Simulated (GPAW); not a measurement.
**BaO (P6_3/mmc): the O K absorption edge**

Aim: the near-edge shape at the O K edge of BaO (P6_3/mmc), and what the core hole does to it.

Program: GPAW 26.7.0. Level of theory: X-ray absorption from dipole matrix elements to empty bands, plane-wave PAW LDA. Results are calculated unless marked as measured.

## Step 1: Set-up

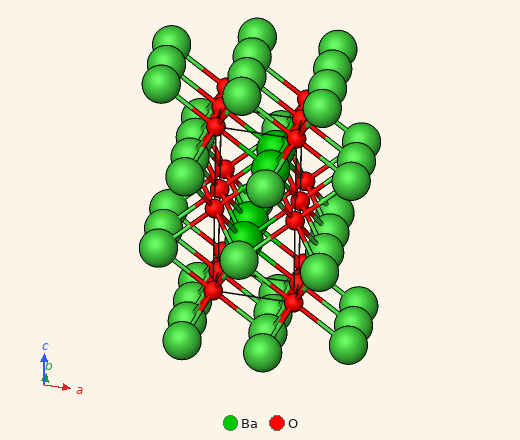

The starting structure, seen slightly off an axis (barium green, oxygen red). 1×2×1 cells are drawn. Some periodic images of atoms are drawn too.

Structure file:

```xyz
4
Lattice="3.8186 0.0000 0.0000 -1.9093 3.3070 0.0000 0.0000 0.0000 6.6542" Properties=species:S:1:pos:R:3 pbc="T T T"
Ba    1.9093    1.1023    4.9906
Ba    0.0000    2.2047    1.6635
O     0.0000    0.0000    0.0000
O     0.0000    0.0000    3.3271
```

## Step 2: Ground state of the crystal

The ground state comes first: it tells whether the system has a gap, which decides how the excited electron is treated.

scf.py

```python
import numpy as np
from ase import Atoms
from ase.parallel import parprint, paropen
from gpaw import GPAW, PW, FermiDirac, Mixer, MixerDif, setup_paths
from gpaw.test import gen
setup_paths.insert(0, '.')
gen('O', name='nch1s', xcname='LDA', corehole=(1, 0, 0), write_xml=True)
from gpaw.mpi import world
world.barrier()

atoms = Atoms('Ba2O2',
    cell=[[3.81863346, 0, 0],
     [-1.90931673, 3.30703359, 0],
     [0, 0, 6.65419919]],
    scaled_positions=[[0.66666667, 0.33333333, 0.75],
     [0.33333333, 0.66666667, 0.25],
     [0, 0, 0],
     [0, 0, 0.5]],
    pbc=True)
atoms.calc = calc = GPAW(legacy_gpaw=True, mode=PW(500), xc='LDA', setups={2: 'nch1s'},
    kpts={'size': (8, 8, 4), 'gamma': True}, occupations=FermiDirac(0.05),
    charge=0, mixer=Mixer(0.1, 5, 50), maxiter=150,
    convergence={'density': 0.0001}, txt='scf.txt')
energy = atoms.get_potential_energy() + calc.get_reference_energy()
ef = calc.get_fermi_level()
out = dict(energy=energy, fermi=ef, forces=atoms.get_forces().tolist())
parprint(f'all-electron energy {energy:.4f} eV, Fermi level {ef:.4f} eV')
ev = np.array([[calc.get_eigenvalues(k, s) for k in range(len(calc.get_ibz_k_points()))] for s in range(calc.get_number_of_spins())])
out['homo'], out['lumo'], out['counts'] = ev[ev < ef].max(), ev[ev > ef].min(), sorted(set((ev < ef).sum((0, 2)).tolist()))
out['filled'] = (ev[:, 0] < ef).sum(1).tolist()
import json
with paropen('out.json', 'w') as f:
    json.dump(out, f)
```

Launch:

```
$ OMP_NUM_THREADS=1 mpirun -n 4 gpaw python scf.py
```

Numbers of over 12 decimals in the logs are rounded to 6 here.

The program printed:

```text
Input parameters:
  convergence: {density: 0.0001}
  kpts: {gamma: True,
         size: (8, 8, 4)}
  maxiter: 150
  mixer: {backend: pulay,
          beta: 0.1,
          method: separate,
          nmaxold: 5,
          weight: 50}
  mode: {ecut: 500.0,
         name: pw}
  occupations: {fixmagmom: False,
                name: fermi-dirac,
                width: 0.05}
  setups: {2: nch1s}

Initialize ...

[... PAW data sets ...]

Reference energy: -446271.363242  # eV

Spin-paired calculation

[... convergence settings ...]
Symmetries present (total): 4
  [... symmetry matrices ...]

256 k-points: 8 x 8 x 4 Monkhorst-Pack grid + [1/16,1/16,1/8]
78 k-points in the irreducible part of the Brillouin zone
       k-points in crystal coordinates                weights
   0:     0.00000000    0.00000000    0.00000000          1/256
   1:     0.00000000    0.00000000    0.25000000          2/256
   2:     0.00000000    0.00000000    0.50000000          1/256
   3:     0.00000000    0.12500000   -0.25000000          2/256
   4:     0.00000000    0.12500000    0.00000000          2/256
   5:     0.00000000    0.12500000    0.25000000          2/256
   6:     0.00000000    0.12500000    0.50000000          2/256
   7:     0.00000000    0.25000000   -0.25000000          2/256
   8:     0.00000000    0.25000000    0.00000000          2/256
   9:     0.00000000    0.25000000    0.25000000          2/256
          ...
  77:     0.50000000    0.50000000    0.50000000          2/256

Wave functions: Plane wave expansion
  Cutoff energy: 500.000 eV
  Number of coefficients (min, max): 2071, 2151
  Pulay-stress correction: 0.000000 eV/Ang^3 (de/decut=0.000000)
  Using FFTW library
  Wavefunction extrapolation:
    Improved wavefunction reuse through dual PAW basis

Occupation numbers: Fermi-Dirac:
  width: 0.0500  # eV

Eigensolver
   Davidson(niter=2)

Densities:
  Coarse grid: 20*20*35 grid
  Fine grid: 40*40*70 grid
  Total Charge: 0.000000

Density mixing:
  Method: separate
  Backend: pulay
  Linear mixing parameter: 0.1
  old densities: 5
  Width of damping distribution: 1.1
  Damping of long wavelength oscillations: 50

[... Hamiltonian set-up ...]
Number of atoms: 4
Number of atomic orbitals: 18
Number of bands in calculation: 18
Number of valence electrons: 32
Bands to converge: occupied

... initialized

Initializing position-dependent things.

Density initialized from atomic densities
Creating initial wave functions:
  18 bands from LCAO basis set

             Ba

       O
         Ba

       O

Atomic positions and initial magnetic moments

Positions:
   0 Ba     1.909317    1.102345    4.990649    ( 0.0000,  0.0000,  0.0000)
   1 Ba    -0.000000    2.204689    1.663550    ( 0.0000,  0.0000,  0.0000)
   2 O      0.000000    0.000000    0.000000    ( 0.0000,  0.0000,  0.0000)
   3 O      0.000000    0.000000    3.327100    ( 0.0000,  0.0000,  0.0000)

Unit cell:
           periodic     x           y           z      points  spacing
  1. axis:    yes    3.818633    0.000000    0.000000    20     0.1654
  2. axis:    yes   -1.909317    3.307034    0.000000    20     0.1654
  3. axis:    yes    0.000000    0.000000    6.654199    35     0.1901

  Lengths:   3.818633   3.818633   6.654199
  Angles:   90.000000  90.000000 120.000000

Effective grid spacing dv^(1/3) = 0.1817

iter:   1   -29.226615
iter:   2   -27.229007   -0.65  -0.88
iter:   3   -25.936320   -0.63  -1.01
iter:   4   -25.821330   -1.82  -1.27
iter:   5   -25.765298   -1.92  -1.57
iter:   6   -25.959704   -1.39  -2.05
iter:   7   -25.818054   -2.53  -1.60
iter:   8   -25.767143   -2.26  -1.82
iter:   9   -25.772266   -4.02  -2.36
iter:  10   -25.765767c  -3.00  -2.28
iter:  11   -25.765758c  -4.50  -3.12
iter:  12   -25.765700c  -5.46  -3.24
iter:  13   -25.766770c  -3.85  -3.40
iter:  14   -25.765926c  -3.76  -2.72
iter:  15   -25.765729c  -5.31  -3.09
iter:  16   -25.765700c  -5.58  -3.33
iter:  17   -25.765682c  -5.51  -3.53
iter:  18   -25.765684c  -6.57  -4.54c
iter:  19   -25.765682c  -6.76  -4.07c
iter:  20   -25.765682c  -7.33  -4.61c
iter:  21   -25.765683c  -7.21  -4.84c
iter:  22   -25.765682c  -6.92  -4.25c
iter:  23   -25.765682c  -7.35  -4.86c
iter:  24   -25.765682c  -7.48c -4.61c

Converged after 24 iterations.

Dipole moment: (-0.000000, -0.000000, 0.000000) |e|*Ang

Energy contributions relative to reference atoms: (reference = -446271.363242)

Kinetic:        +13.643767
Potential:       -9.070926
External:        +0.000000
XC:             -30.311688
Entropy (-ST):   -0.000000
Local:           -0.026835
SIC:             +0.000000
--------------------------
Free energy:    -25.765682
Extrapolated:   -25.765682

Showing only first 2 kpts
 Kpt  Band  Eigenvalues  Occupancy
  0    14      6.05695    2.00000
  0    15      6.93834    2.00000
  0    16      9.83787    0.00000
  0    17     10.72685    0.00000

  1    14      6.02152    2.00000
  1    15      6.45230    2.00000
  1    16     10.33349    0.00000
  1    17     10.79232    0.00000

Fermi level: 8.23164

Gap: 2.272 eV
Transition (v -> c):
  (s=0, k=0, n=15, [0.00, 0.00, 0.00]) -> (s=0, k=75, n=16, [0.50, 0.50, 0.00])
Direct/indirect transitions are different
Direct gap: 2.363 eV
Transition at: (s=0, k=75, n=15, [0.50, 0.50, 0.00])

Forces in eV/Ang:
  0 Ba    0.00000    0.00001    0.00003
  1 Ba    0.00000   -0.00001   -0.00003
  2 O     0.00000    0.00000    0.00000
  3 O     0.00000    0.00000    0.00000
Scalar-relativistic atomic LDA calculation for O (Oxygen, Z=8)
Core hole in 1s state (1s occupation: 2.0)
300 radial gridpoints.
|------------------------------------------------|
|------------------------------------------------|
[... the atom generator's iteration count ...]

Energy contributions:
-------------------------
Kinetic:      +74.266897
XC:            -7.772280
Potential:   -141.018865
-------------------------
Total:        -74.524248

state      eigenvalue         ekin         rmax
-----------------------------------------------
1s^2.0 :   -18.772897    28.821965        0.130
2s^2.0 :    -0.872866     3.204810        0.874
2p^4.0 :    -0.337925     2.553337        0.813
-----------------------------------------------
(units: Bohr and Hartree)

Generating PAW setup
Kinetic energy of the core from tauc = 57.689706
Cutoffs:
rc(s)=1.300
rc(p)=1.130
rc(d)=1.170
rc(vbar)=1.300
rc(comp)=1.260
rc(nct)=1.300

Kinetic energy of the core states: 57.643930
Charge: 0.0
Core electrons: 2.0
Valence electrons: 6.0
Pseudo-core charge: 0.000776
Shape function alpha=6.299
Pseudo-electron charge 5.666261
state    eigenvalue         norm
--------------------------------
2s(2) :    -0.872866     1.079797
*s    :     0.127134
2p(4) :    -0.337925     0.876472
*p    :     0.662075
*d    :     0.000000
--------------------------------

Diagonalizing with gridspacing h=0.050

state   all-electron     PAW
-------------------------------
2s:      -0.872866    -0.873954
2p:      -0.337925    -0.341740
*d:                    0.050276
*f:                    0.077289
-------------------------------
all-electron energy -446297.1289 eV, Fermi level 8.2316 eV
```

It took 17 s on 4 MPI ranks of Arm Neoverse V2, shared host; peak memory 0.2 GiB.

The mesh shows a gap of 2.27 eV, so the hole is first treated in a charged cell, without the excited electron.

## Step 3: Spectrum without a core hole, O atom 3

Without a hole the spectrum is the empty density of states of the right symmetry on the absorber, weighted by matrix elements. It needs only the small cell and serves as the baseline. The data set with a hole of occupation 0 only carries the core orbital.

The absorber has 6 Ba at 2.76 Å (octahedral, site symmetry -3m).

xas.py

```python
import numpy as np
from ase import Atoms
from ase.parallel import parprint, paropen
from gpaw import GPAW, PW, FermiDirac, Mixer, MixerDif, setup_paths
from gpaw.test import gen
setup_paths.insert(0, '.')
gen('O', name='nch1s', xcname='LDA', corehole=(1, 0, 0), write_xml=True)
from gpaw.mpi import world
world.barrier()

atoms = Atoms('Ba2O2',
    cell=[[3.81863346, 0, 0],
     [-1.90931673, 3.30703359, 0],
     [0, 0, 6.65419919]],
    scaled_positions=[[0.66666667, 0.33333333, 0.75],
     [0.33333333, 0.66666667, 0.25],
     [0, 0, 0],
     [0, 0, 0.5]],
    pbc=True)
atoms.calc = calc = GPAW(legacy_gpaw=True, mode=PW(500), xc='LDA', setups={2: 'nch1s'},
    kpts={'size': (8, 8, 4), 'gamma': True}, occupations=FermiDirac(0.02),
    charge=0, mixer=Mixer(0.1, 5, 50), maxiter=150,
    convergence={'density': 0.0001}, txt='scf.txt')
energy = atoms.get_potential_energy() + calc.get_reference_energy()
ef = calc.get_fermi_level()
out = dict(energy=energy, fermi=ef, forces=atoms.get_forces().tolist())
parprint(f'all-electron energy {energy:.4f} eV, Fermi level {ef:.4f} eV')
ev = np.array([[calc.get_eigenvalues(k, s) for k in range(len(calc.get_ibz_k_points()))] for s in range(calc.get_number_of_spins())])
out['homo'], out['lumo'], out['counts'] = ev[ev < ef].max(), ev[ev > ef].min(), sorted(set((ev < ef).sum((0, 2)).tolist()))
out['filled'] = (ev[:, 0] < ef).sum(1).tolist()

from ase.units import Ha
from gpaw.xas import dipole_matrix_elements
nb = int(calc.get_number_of_electrons() / 2) + 53
top, nb = nb, nb + 8 + nb // 12
nscf = calc.fixed_density(kpts={'size': (6, 6, 3), 'gamma': True}, nbands=nb,
    convergence={'bands': top, 'eigenstates': 1e-5}, maxiter=60, txt='nscf.txt')
cell = atoms.cell.array
ops = [cell.T @ U.T @ np.linalg.inv(cell.T) for U in nscf.wfs.kd.symmetry.op_scc]
filled = [16]  # bands filled in the ground state, by spin
E = np.arange(-25, 34, 0.1)
fwhm = np.interp(E, [4, 25], [0.9, 3.5])
Y, X, zero, highest = 0, 0, 1e9, 1e9
for spin in range(nscf.get_number_of_spins()):
    wfs = nscf.wfs
    A = dipole_matrix_elements(wfs.setups[2])
    eps = np.zeros((wfs.kd.nibzkpts, nb))
    d = np.zeros((3, A.shape[1], wfs.kd.nibzkpts, nb), complex)
    for kpt in wfs.kpt_u:
        if kpt.s == spin and 2 in kpt.P_ani:
            eps[kpt.k] = kpt.eps_n * Ha
            d[:, :, kpt.k] = (kpt.weight * wfs.nspins / 2) ** 0.5 * np.inner(A, kpt.P_ani[2])
    world.sum(eps)
    world.sum(d)
    T = np.einsum('amkn,bmkn->abkn', d, d.conj()).real
    T = sum(np.einsum('ai,ijkn,bj->abkn', R, T, R) for R in ops) / len(ops)
    empty = np.ones_like(eps, bool) & (np.arange(nb) >= filled[spin])
    zero, highest = min(zero, eps[empty].min()), min(highest, eps[:, top - 1].min())
    lines = [(eps, T, empty)] if spin == 0 else lines + [(eps, T, empty)]
for eps, T, empty in lines:
    f = np.einsum('aakn->akn', T).reshape(3, -1)
    x = eps.ravel() - zero
    w = np.interp(x, E, fwhm) / 2.35482
    g = np.exp(-0.5 * ((E[:, None] - x) / w) ** 2) / (w * (2 * np.pi) ** 0.5)
    Y = Y + (f * empty.ravel()) @ g.T
    X = X + (f * ~empty.ravel()) @ g.T
out.update(E=E.round(2).tolist(), xas=Y.tolist(), xes=X.tolist(), zero=zero, valid=highest - zero, nk=len(eps), nb=nb)
for i in range(0, len(E), 10):
    parprint(f'{E[i]:7.2f}', *(f'{v:10.3e}' for v in Y[:, i]))
import json
with paropen('out.json', 'w') as f:
    json.dump(out, f)
```

Launch:

```
$ OMP_NUM_THREADS=1 mpirun -n 4 gpaw python xas.py
```

The program printed:

```text
Input parameters:
  convergence: {density: 0.0001}
  kpts: {gamma: True,
         size: (8, 8, 4)}
  maxiter: 150
  mixer: {backend: pulay,
          beta: 0.1,
          method: separate,
          nmaxold: 5,
          weight: 50}
  mode: {ecut: 500.0,
         name: pw}
  occupations: {fixmagmom: False,
                name: fermi-dirac,
                width: 0.02}
  setups: {2: nch1s}

Initialize ...

[...]
*p    :     0.662075
*d    :     0.000000
--------------------------------

Diagonalizing with gridspacing h=0.050

state   all-electron     PAW
-------------------------------
2s:      -0.872866    -0.873954
2p:      -0.337925    -0.341740
*d:                    0.050276
*f:                    0.077289
-------------------------------
all-electron energy -446297.1289 eV, Fermi level 8.0030 eV
[...]
32.00  5.698e-05  5.698e-05  5.672e-05
  33.00  5.841e-05  5.841e-05  5.279e-05
[key lines of the parts left out:]
Converged after 24 iterations.
Dipole moment: (-0.000000, -0.000000, 0.000000) |e|*Ang
Free energy:    -25.765682
Fermi level: 8.00296
```

Elapsed: 35 s, on 4 MPI ranks; peak memory 0.27 GiB.

The O K spectrum, O atom 3, no core hole (energy from the lowest empty level; intensity scaled to a mean of 1 over the first 20 eV; polarised curves are means over the symmetry-equivalent atoms):

```csv
E (eV),isotropic,ε ⊥ c,ε ∥ c
-2.0,0.00,0.00,0.00
-0.5,0.00,0.00,0.00
1.0,0.42,0.15,0.95
2.5,1.54,1.85,0.91
4.0,1.61,1.67,1.50
5.5,2.04,2.11,1.90
7.0,1.20,1.09,1.43
8.5,0.61,0.45,0.91
10.0,0.88,0.84,0.98
11.5,0.84,0.88,0.74
13.0,0.77,0.79,0.73
14.5,1.06,1.07,1.03
16.0,0.88,0.89,0.86
17.5,0.77,0.83,0.65
19.0,0.65,0.72,0.50
20.5,0.78,0.81,0.72
22.0,0.90,0.86,0.99
23.5,0.82,0.79,0.89
25.0,0.70,0.71,0.67
26.5,0.61,0.59,0.63
28.0,0.63,0.56,0.77
29.5,0.70,0.62,0.84
31.0,0.67,0.64,0.72
```

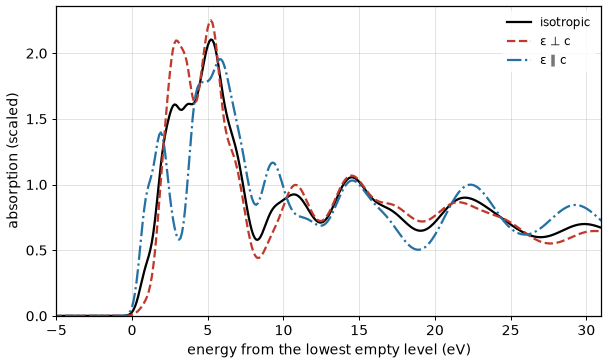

The O K edge, O atom 3, no core hole: main maxima at 2.8, 5.2 and 14.5 eV.

Main maxima below 24 eV (height): 2.8 eV (1.61), 5.2 eV (2.10), 10.7 eV (0.93), 14.5 eV (1.06) and 22.0 eV (0.90). A K edge sees empty p states on the absorber.

The same matrix elements for filled bands give the O K emission of O atom 3 (ground-state approximation; energy from the lowest empty level, largest value 1):

```csv
E (eV),emission
-24.0,0.00
-22.5,0.00
-21.0,0.00
-19.5,0.00
-18.0,0.00
-16.5,0.00
-15.0,0.00
-13.5,0.01
-12.0,0.00
-10.5,0.00
-9.0,0.00
-7.5,0.00
-6.0,0.00
-4.5,0.11
-3.0,0.95
-1.5,0.01
0.0,0.00
1.5,0.00
3.0,0.00
```

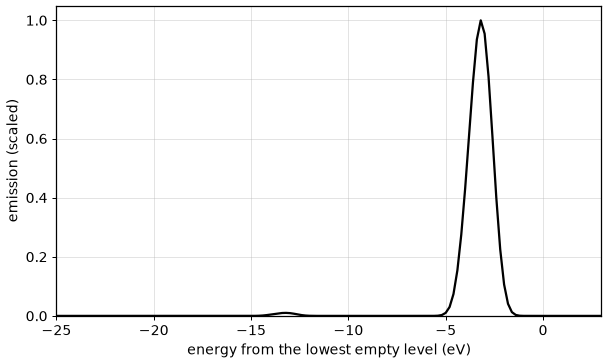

X-ray emission from the filled bands.

Emission maxima: -3.2 eV (1.00).

## Step 4: Supercell without a hole, the energy reference

The photon energy needs a difference of total energies, so the cell and mesh of the coming hole run are first run without a hole.

Edit scf.py of step 2 so:

```diff
@@ -10,13 +10,21 @@
 
-atoms = Atoms('Ba2O2',
-    cell=[[3.81863346, 0, 0],
-     [-1.90931673, 3.30703359, 0],
+atoms = Atoms('Ba6O6',
+    cell=[[0, 6.61406717, 0],
+     [-5.72795019, 3.30703359, 0],
      [0, 0, 6.65419919]],
-    scaled_positions=[[0.66666667, 0.33333333, 0.75],
-     [0.33333333, 0.66666667, 0.25],
+    scaled_positions=[[0.33333333, 0.66666667, 0.75],
+     [0.66666667, 0, 0.75],
+     [0, 0.33333333, 0.75],
+     [0.33333333, 0, 0.25],
+     [0.66666667, 0.33333333, 0.25],
+     [0, 0.66666667, 0.25],
      [0, 0, 0],
-     [0, 0, 0.5]],
+     [0.33333333, 0.33333333, 0],
+     [0.66666667, 0.66666667, 0],
+     [0, 0, 0.5],
+     [0.33333333, 0.33333333, 0.5],
+     [0.66666667, 0.66666667, 0.5]],
     pbc=True)
-atoms.calc = calc = GPAW(legacy_gpaw=True, mode=PW(500), xc='LDA', setups={2: 'nch1s'},
-    kpts={'size': (8, 8, 4), 'gamma': True}, occupations=FermiDirac(0.05),
+atoms.calc = calc = GPAW(legacy_gpaw=True, mode=PW(500), xc='LDA', setups={6: 'nch1s'},
+    kpts={'size': (3, 3, 3), 'gamma': True}, occupations=FermiDirac(0.02),
     charge=0, mixer=Mixer(0.1, 5, 50), maxiter=150,
```

Launch:

```
$ OMP_NUM_THREADS=1 mpirun -n 4 gpaw python scf.py
```

The program printed:

```text
Input parameters:
  convergence: {density: 0.0001}
  kpts: {gamma: True,
         size: (3, 3, 3)}
  maxiter: 150
  mixer: {backend: pulay,
          beta: 0.1,
          method: separate,
          nmaxold: 5,
          weight: 50}
  mode: {ecut: 500.0,
         name: pw}
  occupations: {fixmagmom: False,
                name: fermi-dirac,
                width: 0.02}
  setups: {6: nch1s}

Initialize ...

[...]
2s(2) :    -0.872866     1.079797
*s    :     0.127134
2p(4) :    -0.337925     0.876472
*p    :     0.662075
*d    :     0.000000
--------------------------------

Diagonalizing with gridspacing h=0.050

state   all-electron     PAW
-------------------------------
2s:      -0.872866    -0.873954
2p:      -0.337925    -0.341740
*d:                    0.050276
*f:                    0.077289
-------------------------------
all-electron energy -1338891.3920 eV, Fermi level 8.0348 eV
[key lines of the parts left out:]
Converged after 25 iterations.
Dipole moment: (0.000000, 0.000000, 0.000000) |e|*Ang
Free energy:    -77.302287
Fermi level: 8.03482
```

It took 53 s on 4 MPI ranks; peak memory 0.29 GiB; 3.5 min of CPU time.

Reference energy: -1338891.392 eV with the cores included.

(Continued in part 2 of 3.)

[Banner, clock and machine lines of the logs are left out without a mark of their own.]

[Logs are printed without paths, hosts, clocks, repeated set-up lines and the standing remarks that a program may print on its own settings, such as how far it seeks lower states.]

[Hosts, paths, dates, database ids (printed as entryN), source tags and the programs' standing remarks are cut or masked in the printed files.]

[Lists of maxima count a maximum above −3 eV only where it reaches 4 % of the highest in the window and stands out from its surroundings by 2 % of it (1.5 % where it reaches 55 %); shoulders and weaker maxima are passed over, and of the rest the first, up to two pre-edge ones and the few strongest are named.]
